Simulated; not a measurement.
# The Ta-Ti system: small convex hull, by script

Aim: a small convex hull, for the Ta-Ti system, run from a script.

Program: an electronic-structure code through its Python package. Level of theory: DFT PBEsol+D3(BJ) with three-body term, plane waves, PAW. These are calculated values, not measurements.

## (1) The structure

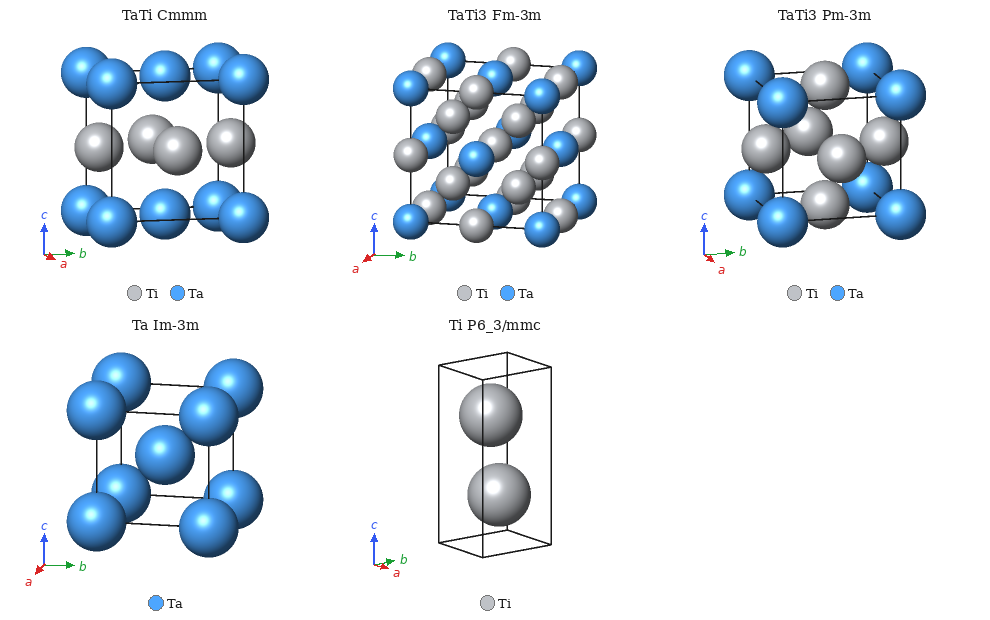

The starting structures, one conventional cell each, each at its own scale.

The script holds or builds the structure itself.

## (2) Script

Contents of hull_tati.py:

```python
# -*- coding: utf-8 -*-
from collections import Counter
import warnings

import dft as az
import matplotlib.pyplot as plt
from pymatgen.analysis.phase_diagram import PDEntry, PhaseDiagram
from pymatgen.core import Composition
from tabulate import tabulate

PHASES = {
    "TaTi Cmmm": (
        [(1.632876, -2.297493, 0.0), (1.632876, 2.297493, 0.0), (0.0, 0.0, 4.684129)],
        [
            ("Ti", (0.5, 0.5, 0.5)),
            ("Ta", (0.0, 0.0, 0.0)),
        ],
    ),
    "TaTi3 Fm-3m": (
        [(0.0, 3.266528, 3.266528), (3.266528, 0.0, 3.266528), (3.266528, 3.266528, 0.0)],
        [
            ("Ti", (0.25, 0.25, 0.25)),
            ("Ti", (0.75, 0.75, 0.75)),
            ("Ti", (0.5, 0.5, 0.5)),
            ("Ta", (0.0, 0.0, 0.0)),
        ],
    ),
    "TaTi3 Pm-3m": (
        [(4.133054, 0.0, 0.0), (0.0, 4.133054, 0.0), (0.0, 0.0, 4.133054)],
        [
            ("Ti", (0.0, 0.5, 0.5)),
            ("Ti", (0.5, 0.0, 0.5)),
            ("Ti", (0.5, 0.5, 0.0)),
            ("Ta", (0.0, 0.0, 0.0)),
        ],
    ),
    "Ta": (
        [(-1.65128, 1.65128, 1.65128), (1.65128, -1.65128, 1.65128), (1.65128, 1.65128, -1.65128)],
        [
            ("Ta", (0.0, 0.0, 0.0)),
        ],
    ),
    "Ti": (
        [(2.95, 0.0, 0.0), (-1.475, 2.554775, 0.0), (0.0, 0.0, 4.68)],
        [
            ("Ti", (1 / 3, 2 / 3, 0.25)),
            ("Ti", (2 / 3, 1 / 3, 0.75)),
        ],
    ),
}


def build(vectors, sites):
    crystal = az.Crystal(lattice=az.Lattice.of(vectors))
    for symbol, position in sites:
        crystal = crystal.atom(symbol, position)
    return crystal


def ground_state(name, crystal):
    calc = (
        crystal.calculation()
        .functional("pbesol", dispersion="d3bjatm")
        .basis(630)
        .scf(extra_bands=16)
        .mixing("broyden", ndim=6, beta=0.6)
        .kpoints(spacing=0.26)
        .occupations("fermi_dirac", width=0.1)
    )
    calc = calc.relax(force_tolerance=0.03, max_steps=40, cell=True)
    return calc.run(threads=1)


def counts(outcome):
    return Counter(site.symbol for site in outcome.lattice.sites)

warnings.simplefilter("ignore", az.DeckWarning)

phases = {name: build(*cell) for name, cell in PHASES.items()}

done = {name: ground_state(name, crystal) for name, crystal in phases.items()}

entries = [PDEntry(Composition(dict(counts(o))), o.report["energy_sigma0_ev"], name=name) for name, o in done.items()]
diagram = PhaseDiagram(entries)
rows = [(e.name, e.composition.get_atomic_fraction("Ti"), diagram.get_form_energy_per_atom(e), diagram.get_e_above_hull(e)) for e in entries]
rows.sort(key=lambda row: row[1])
print(tabulate(rows, headers=["phase", "x(Ti)", "E_form (eV/atom)", "above hull (eV/atom)"], floatfmt=".4f", tablefmt="simple"))
print("on the hull of these phases:", ", ".join(row[0] for row in rows if row[3] < 1e-6))
stable = [row for row in rows if row[3] < 1e-6]
plt.figure(figsize=(4.5, 3.2))
plt.plot([row[1] for row in stable], [row[2] for row in stable], "k-o")
plt.plot([row[1] for row in rows], [row[2] for row in rows], "r.")
plt.xlabel("fraction of Ti")
plt.ylabel("formation energy (eV/atom)")
plt.tight_layout()
plt.savefig("hull.png", dpi=100)
```

## (3) What the engine is handed

The package turns the script's settings into the engine's input (first run):

```yaml
crystal:
  lattice:
    - [1.632876, -2.297493, 0.0]
    - [1.632876, 2.297493, 0.0]
    - [0.0, 0.0, 4.684129]
  atoms:
    - { symbol: Ti, position: [0.5, 0.5, 0.5] }
    - { symbol: Ta, position: [0.0, 0.0, 0.0] }
basis:
  ecutwfc: 630.0
kpoints:
  mp_grid:
    kspacing: 0.26
hamiltonian:
  xc: pbesol
  dispersion: d3bjatm
scf:
  n_extra_bands: 16
  mixing:
    algorithm: broyden
    beta: 0.6
    ndim: 6
  occupations:
    method: fermi_dirac
    width: 0.1
relax:
  f_tol: 0.03
  max_steps: 40
  cell: {}
```

## (4) Launch

The run is started by

```bash
python hull_tati.py
```

The log of the run:

```text
phase          x(Ti)    E_form (eV/atom)    above hull (eV/atom)
-----------  -------  ------------------  ----------------------
Ta            0.0000              0.0000                  0.0000
TaTi Cmmm     0.5000              0.0512                  0.0512
TaTi3 Fm-3m   0.7500              0.0810                  0.0810
TaTi3 Pm-3m   0.7500              0.0914                  0.0914
Ti            1.0000              0.0000                  0.0000
on the hull of these phases: Ta, Ti
```

It took 1.7 min on 1 thread of Arm Neoverse V2, shared host; peak memory 0.66 GiB.

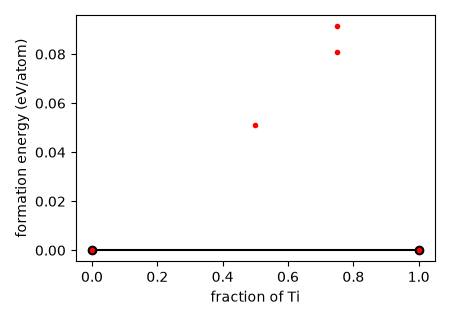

The script's own figure, hull.png.

## (5) What each run gave

From the records of these 5 runs:

| run | system | space group at the end | energy (eV/atom) | from the elements (meV/atom) | final volume (Å³/atom) | pressure (GPa) | SCF cycles in all | CPU time (s) |
| --- | --- | --- | --- | --- | --- | --- | --- | --- |
| 1 | TaTi (2 atoms) | Cmmm | -6140.7770 | 51.2 | 16.51 | 0.01 | 40 | 41 |
| 2 | TaTi3 (4 atoms) | Fm-3m | -4307.5684 | 81.0 | 16.12 | 0.00 | 36 | 21 |
| 3 | TaTi3 (4 atoms) | Pm-3m | -4307.5580 | 91.4 | 16.36 | -0.05 | 31 | 19 |
| 4 | Ta (1 atom) | Im-3m | -9807.1857 | 0.0 | 17.20 | 0.00 | 23 | 5.8 |
| 5 | Ti (2 atoms) | P6_3/mmc | -2474.4707 | 0.0 | 16.07 | 0.00 | 29 | 15 |

Energies are extrapolated to zero smearing width, as in the script. Totals carry meaning only in balanced differences at one level of theory.

## (6) How the relaxation of run 1 went

Relaxation path:

```
step  energy from step 1 (eV/cell)  largest force component (eV/Å)  pressure (GPa)  volume (Å³)
   1                        0.0000                          0.0000           -9.25        35.15
   2                        0.0122                          0.0000           12.43        30.90
   3                       -0.0655                          0.0000           -0.77        33.18
   4                       -0.0664                          0.0000            0.16        32.99
   5                       -0.0666                          0.0000            0.17        32.99
   6                       -0.0667                          0.0000            0.01        33.02
   7                       -0.0666                          0.0000            0.01        33.02
```

Step 1 is the start. Step 2 was tried and not accepted.

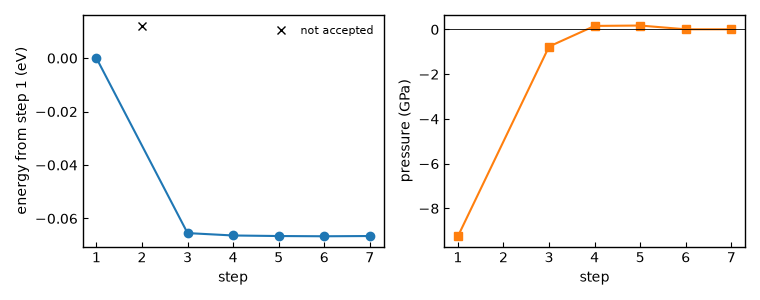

Energy and pressure along the relaxation.

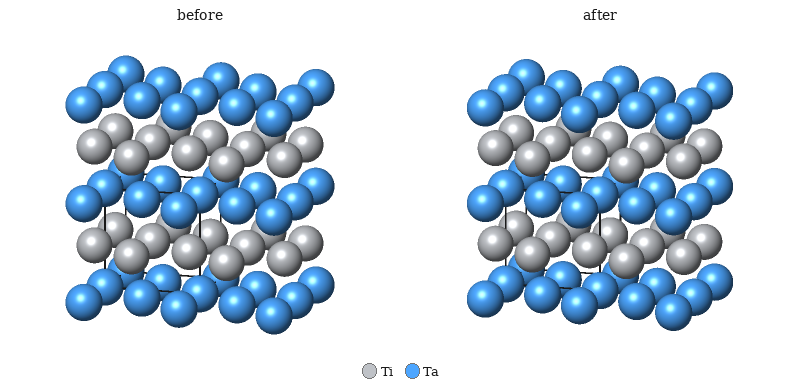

Before and after, at one scale.

Lengths and angles in the start's conventional setting:

|  | before | after | change |
| --- | --- | --- | --- |
| a (Å) | 3.266 | 3.199 | -2.0 % |
| b (Å) | 4.595 | 4.551 | -0.9 % |
| c (Å) | 4.684 | 4.535 | -3.2 % |
| volume (Å³/atom) | 17.57 | 16.51 | -6.1 % |
| shortest distance (Å) | 2.819 | 2.775 | -1.5 % |
| space group (0.01 Å) | Cmmm | Cmmm | same |

The run keeps the 8 symmetry operations of the start, so it could not have lowered the symmetry.

## (7) Path of the relaxation of run 2

Relaxation path:

| step | E - E(step 1) (eV/cell) | largest force component (eV/Å) | pressure (GPa) | volume (Å³) |
| --- | --- | --- | --- | --- |
| 1 | 0.0000 | 0.0000 | -9.80 | 69.71 |
| 2 | -0.0186 | 0.0000 | 11.44 | 60.00 |
| 3 | -0.1687 | 0.0000 | -0.88 | 64.87 |
| 4 | -0.1699 | 0.0000 | -0.07 | 64.49 |
| 5 | -0.1699 | 0.0000 | 0.00 | 64.46 |
| 6 | -0.1696 | 0.0000 | 0.00 | 64.46 |

Step 1 is the start.

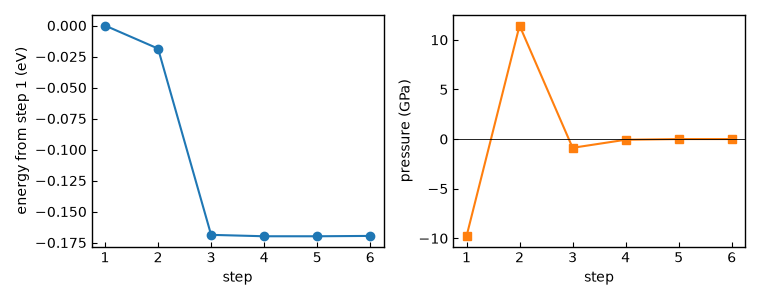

Energy and pressure along the relaxation.

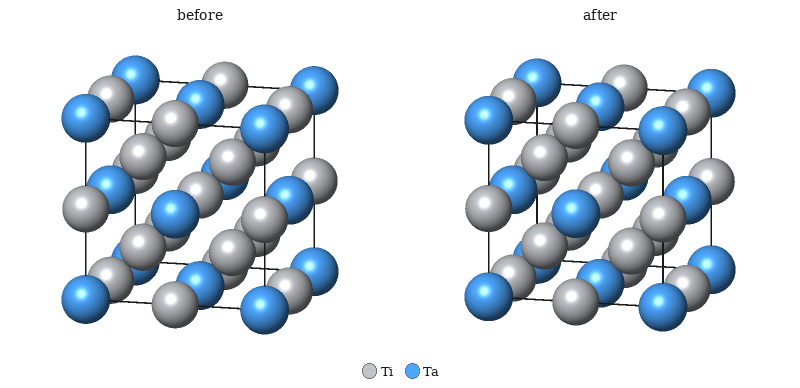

Before and after, at one scale.

Lengths and angles in the start's conventional setting:

|  | before | after | change |
| --- | --- | --- | --- |
| a (Å) | 6.533 | 6.365 | -2.6 % |
| b (Å) | 6.533 | 6.365 | -2.6 % |
| c (Å) | 6.533 | 6.365 | -2.6 % |
| volume (Å³/atom) | 17.43 | 16.12 | -7.5 % |
| shortest distance (Å) | 2.829 | 2.756 | -2.6 % |
| space group (0.01 Å) | Fm-3m | Fm-3m | same |

Forces and stress were held to the start's 48 operations: a distortion of lower symmetry was not tested.

## (8) What came out

| quantity | value |
| --- | --- |
| on the hull of these phases | Ta, Ti |
| runs compared | 5 |
| energy of TaTi (run 1) from the elements | 51 meV/atom |
| energy of TaTi3 (run 2) from the elements | 81 meV/atom |
| energy of TaTi3 (run 3) from the elements | 91 meV/atom |

Among these few phases the hull runs through Ta, Ti; other phases, not tried, may lie lower. No cell tried lies below the elements: the best, TaTi, is 51 meV/atom above them. Temperature and entropy of mixing are left out. In run 1, the volume shrank by 6.1 % over 4 moves, and the space group stayed Cmmm. In run 2, over 4 moves the cell shrank by 7.5 % in volume, and the space group stayed Fm-3m. What to keep in mind:
- These settings explore the input space; cutoff and mesh may be short of convergence.
- No spin polarisation was allowed.
- Dispersion corrections can be several per cent off in the lattices and pressures of metals.
- For the metals among these phases the mesh is modest: their energies are good to some meV an atom at best.
- Spin-orbit coupling, which matters for elements this heavy, is left out.
- The cells come from databases of deposited and of computed structures, and not all need be stable phases.
- Differences under about 15 meV an atom lie within the error of mesh and functional, so such verdicts may flip; only the cells listed enter the hull.
